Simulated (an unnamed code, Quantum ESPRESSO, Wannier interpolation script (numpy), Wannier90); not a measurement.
# Berry curvature and Hall response of FeGe, part 2 of 3

Wanted: a Wannier model of FeGe with spin–orbit coupling, checked against the run, and its Hall response.

Quantum ESPRESSO and Wannier90; PBE, plane waves, spinors with spin–orbit coupling; Wannier interpolation.

So far. Step 2 (Self-consistent run): The run ends ferromagnetic, in the typed pattern.

The database entry behind the starting cell differs from later determinations by our own check (about 0.2 % short), so it need not match the best structure at ambient conditions.

**7. Check of the interpolation**

Level of this step: PBE plane-wave DFT on spinors with spin-orbit coupling, PseudoDojo norm-conserving fully relativistic potentials; Wannier interpolation (Wannier90).

Before any sum the model is held against the path.

Contents of w.win:

```
(the same file with)
geninterp = true
```

The run is started by

```console
$ OMP_NUM_THREADS=1 postw90.x w > geninterp.out
```

The program printed:

```text
[excerpt: banners, tables of k-points and intermediate centres left out]
                                    SYSTEM
                                    ------
                              Lattice Vectors (Ang)
                    a_1     4.689000   0.000000   0.000000
                    a_2     0.000000   4.689000   0.000000
                    a_3     0.000000   0.000000   4.689000
                   Unit Cell Volume:     103.09573  (Ang^3)
                        Reciprocal-Space Vectors (Ang^-1)
                    b_1     1.339984   0.000000   0.000000
                    b_2     0.000000   1.339984   0.000000
                    b_3     0.000000   0.000000   1.339984
 *----------------------------------------------------------------------------*
 |   Site       Fractional Coordinate          Cartesian Coordinate (Ang)     |
 +----------------------------------------------------------------------------+
 | fe   1   0.13500   0.13500   0.13500   |    0.63301   0.63301   0.63301    |
 | fe   2   0.36500   0.86500   0.63500   |    1.71148   4.05598   2.97751    |
 | fe   3   0.63500   0.36500   0.86500   |    2.97751   1.71148   4.05598    |
 | fe   4   0.86500   0.63500   0.36500   |    4.05598   2.97751   1.71148    |
 | ge   1   0.84200   0.84200   0.84200   |    3.94814   3.94814   3.94814    |
 | ge   2   0.65800   0.15800   0.34200   |    3.08536   0.74086   1.60364    |
 | ge   3   0.34200   0.65800   0.15800   |    1.60364   3.08536   0.74086    |
 | ge   4   0.15800   0.34200   0.65800   |    0.74086   1.60364   3.08536    |
 *----------------------------------------------------------------------------*
 *-------------------------------- POSTW90 -----------------------------------*
 |  Number of Wannier Functions               :               104             |
[... cut ...]
 |  Global interpolation k-points defined     :                 F             |
 *----------------------------------------------------------------------------*
 *----------------------------------------------------------------------------*
 *------------------------Generic Band Interpolation--------------------------*
 |  Compute Properties at given k-points      :                 T             |
 |  Calculate band gradients                  :                 F             |
 |  Write data into a single file             :                 T             |
 *----------------------------------------------------------------------------*
 *---------------------------------- K-MESH ----------------------------------*
 +----------------------------------------------------------------------------+
 |                    Distance to Nearest-Neighbour Shells                    |
 |                    ------------------------------------                    |
 |          Shell             Distance (Ang^-1)          Multiplicity         |
 |          -----             -----------------          ------------         |
 +----------------------------------------------------------------------------+
 | The b-vectors are chosen automatically                                     |
 | The following shells are used:                       1                     |
 +----------------------------------------------------------------------------+
 |                        Shell   # Nearest-Neighbours                        |
 |                        -----   --------------------                        |
 |                          1               6                                 |
 +----------------------------------------------------------------------------+
 | Completeness relation is fully satisfied [Eq. (B1), PRB 56, 12847 (1997)]  |
 +----------------------------------------------------------------------------+
 |                  b_k Vectors (Ang^-1) and Weights (Ang^2)                  |
 |                  ----------------------------------------                  |
 |            No.         b_k(x)      b_k(y)      b_k(z)        w_b           |
 |            ---        --------------------------------     --------        |
 +----------------------------------------------------------------------------+
 |                           b_k Directions (Ang^-1)                          |
 |                           -----------------------                          |
 |            No.           x           y           z                         |
 |            ---        --------------------------------                     |
 +----------------------------------------------------------------------------+
 Reading restart information from file w.chk :
 written on   at 02:00:07 ... done
 *---------------------------------------------------------------------------*
 |                      Generic Band Interpolation routines                  |
 *---------------------------------------------------------------------------*
 |                                All done.                                  |
 *---------------------------------------------------------------------------*
 *===========================================================================*
 *===========================================================================*
 All done: postw90 exiting
[key lines of the parts left out:]
|  Fermi energy (eV)                         :             0.000             |
```

Wannier model against the run's bands. Electronic bands along the path, in eV, zero at the Fermi level; # counts the bands kept:

```csv
point,#37,#38,#39,#40,#41,#42,#43,#44
Γ,-0.47,-0.46,0.15,0.17,0.18,0.33,0.33,1.00
X,-0.61,-0.59,0.07,0.08,0.33,0.36,0.64,0.65
M,-0.49,-0.48,-0.29,-0.28,-0.01,-0.01,0.10,0.10
Γ,-0.47,-0.46,0.15,0.17,0.18,0.33,0.33,1.00
R,-0.23,-0.23,-0.22,-0.21,-0.15,-0.14,-0.12,-0.12
X,-0.61,-0.59,0.07,0.08,0.33,0.36,0.64,0.65
```

The same for DFT:

```
point    #37    #38    #39    #40    #41    #42    #43    #44
    Γ  -0.47  -0.46   0.15   0.17   0.18   0.33   0.33   1.00
    X  -0.59  -0.57   0.07   0.08   0.34   0.37   0.66   0.68
    M  -0.51  -0.49  -0.27  -0.27   0.02   0.02   0.10   0.10
    Γ  -0.47  -0.46   0.15   0.17   0.18   0.33   0.33   1.00
    R  -0.24  -0.23  -0.23  -0.22  -0.15  -0.14  -0.12  -0.11
    X  -0.59  -0.57   0.07   0.08   0.34   0.37   0.66   0.68
```

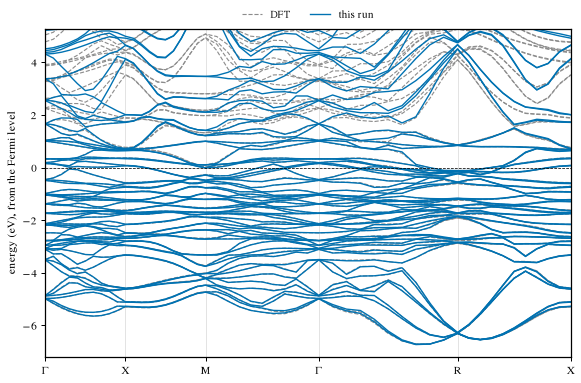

Electronic bands along the path; dashed: DFT.

Read from the output:

* miss along the path near the Fermi energy, r.m.s.: 0.0149 eV
* miss along the path near the Fermi energy, largest: 0.1473 eV

**8. Hall conductivity by postw90**

postw90 sums the same curvature point by point at zero temperature, here on a coarse mesh as a check of size and sign.

Contents of w.win:

```
(the same file with)
berry = true
berry_task = ahc
berry_kmesh = 12 12 12
berry_curv_adpt_kmesh = 3
berry_curv_adpt_kmesh_thresh = 50
fermi_energy_min = 16.7160
fermi_energy_max = 18.7160
fermi_energy_step = 0.1
```

The run is started by

```console
$ OMP_NUM_THREADS=1 mpirun -n 8 postw90.x w > ahc.out
```

The program printed:

```text
[excerpt: banners, tables of k-points and intermediate centres left out]
                                    SYSTEM
                                    ------
                              Lattice Vectors (Ang)
                    a_1     4.689000   0.000000   0.000000
                    a_2     0.000000   4.689000   0.000000
                    a_3     0.000000   0.000000   4.689000
                   Unit Cell Volume:     103.09573  (Ang^3)
                        Reciprocal-Space Vectors (Ang^-1)
                    b_1     1.339984   0.000000   0.000000
                    b_2     0.000000   1.339984   0.000000
                    b_3     0.000000   0.000000   1.339984
 *----------------------------------------------------------------------------*
 |   Site       Fractional Coordinate          Cartesian Coordinate (Ang)     |
 +----------------------------------------------------------------------------+
 | fe   1   0.13500   0.13500   0.13500   |    0.63301   0.63301   0.63301    |
 | fe   2   0.36500   0.86500   0.63500   |    1.71148   4.05598   2.97751    |
 | fe   3   0.63500   0.36500   0.86500   |    2.97751   1.71148   4.05598    |
 | fe   4   0.86500   0.63500   0.36500   |    4.05598   2.97751   1.71148    |
 | ge   1   0.84200   0.84200   0.84200   |    3.94814   3.94814   3.94814    |
 | ge   2   0.65800   0.15800   0.34200   |    3.08536   0.74086   1.60364    |
 | ge   3   0.34200   0.65800   0.15800   |    1.60364   3.08536   0.74086    |
 | ge   4   0.15800   0.34200   0.65800   |    0.74086   1.60364   3.08536    |
 *----------------------------------------------------------------------------*
 *-------------------------------- POSTW90 -----------------------------------*
 |  Number of Wannier Functions               :               104             |
[... cut ...]
 ==========     6.9624     3.6373     2.5501
 Fermi energy (ev):   17.7160
  Points triggering refinement:   31( 1.79%)
 AHC (S/cm)       x          y          z
 ==========   -24.7312   -65.9255   -58.2312
 Fermi energy (ev):   17.8160
  Points triggering refinement:   26( 1.50%)
 AHC (S/cm)       x          y          z
 ==========   -70.0864   -93.8655  -251.5777
 Fermi energy (ev):   17.9160
  Points triggering refinement:   25( 1.45%)
 AHC (S/cm)       x          y          z
 ==========   -52.0168   -43.8417   -49.0432
 Fermi energy (ev):   18.0160
  Points triggering refinement:   27( 1.56%)
 AHC (S/cm)       x          y          z
 ==========   -30.4900   -52.4379   -44.3992
 Fermi energy (ev):   18.1160
  Points triggering refinement:    9( 0.52%)
 AHC (S/cm)       x          y          z
 ==========   -48.5395   -47.7532   -55.7939
 Fermi energy (ev):   18.2160
  Points triggering refinement:   63( 3.65%)
 AHC (S/cm)       x          y          z
 ==========   -46.8137   -55.4158   -58.1093
 Fermi energy (ev):   18.3160
  Points triggering refinement:   76( 4.40%)
 AHC (S/cm)       x          y          z
 ==========   -62.0350   -42.0167   -96.7445
 Fermi energy (ev):   18.4160
  Points triggering refinement:  133( 7.70%)
 AHC (S/cm)       x          y          z
 ==========   -73.2233  -130.0960  -154.1640
 Fermi energy (ev):   18.5160
  Points triggering refinement:  190(11.00%)
 AHC (S/cm)       x          y          z
 ==========   -45.0043   -66.0140   -72.7431
 Fermi energy (ev):   18.6160
  Points triggering refinement:  189(10.94%)
 AHC (S/cm)       x          y          z
 ==========   -70.0182   -64.1770   -70.8605
 Fermi energy (ev):   18.7160
  Points triggering refinement:  179(10.36%)
 AHC (S/cm)       x          y          z
 ==========   -21.1316   -19.1401   -31.3788
 *===========================================================================*
 *===========================================================================*
 All done: postw90 exiting
```

T = 0 K, mesh [12, 12, 12]. The anomalous Hall conductivity by shift of the Fermi energy, zero at the Fermi energy typed for the model:

```
shift of the Fermi energy (eV)  yz (S/cm)  zx (S/cm)  xy (S/cm)
                        -1.000       -145      -83.5       -108
                        -0.900       -140       -130       -136
                        -0.800       -167       -156       -158
                        -0.700       -298       -306       -309
                        -0.600       -350       -339       -337
                        -0.500       -185       -313       -283
                        -0.400       -171       -227       -218
                        -0.300       -250       -172       -110
                        -0.200       -161       -134       -159
                        -0.100          7        3.6        2.6
                         0.000      -24.7      -65.9      -58.2
                         0.100      -70.1      -93.9       -252
                         0.200        -52      -43.8        -49
                         0.300      -30.5      -52.4      -44.4
                         0.400      -48.5      -47.8      -55.8
                         0.500      -46.8      -55.4      -58.1
                         0.600        -62        -42      -96.7
                         0.700      -73.2       -130       -154
                         0.800        -45        -66      -72.7
                         0.900        -70      -64.2      -70.9
                         1.000      -21.1      -19.1      -31.4
```

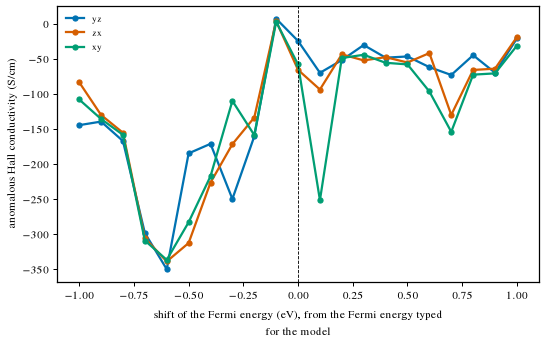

Anomalous Hall conductivity against shift of the Fermi energy.

The scan is centred on the Fermi energy typed for the model. At zero temperature and on this coarse mesh it is a rough check: at zero shift it gives (-25, -66, -58) S/cm, and the dense sum at 300 K, made further on, gives (-21, -21, -21). The two lie far apart, so the check confirms nothing.

(Part 2 of 3 ends here.)

[Logs and program files are shortened in this print: banners, set-up blocks, solver, clock and traceback lines can be left out without a mark of their own.]

[Logs are printed without paths, hosts, clocks, repeated set-up lines and the standing remarks that a program may print on its own settings, such as how far it seeks lower states.]

[Hosts, paths, dates, database ids (printed as entryN), source tags and the programs' standing remarks are cut or masked in the printed files.]

[Where a cell is said to come from a database of computed structures, the database is the Materials Project.]

[Lattice constants of own cells that a recipe calls measured were typed without a cited source.]

[This study's Quantum ESPRESSO runs used version 7.5.]
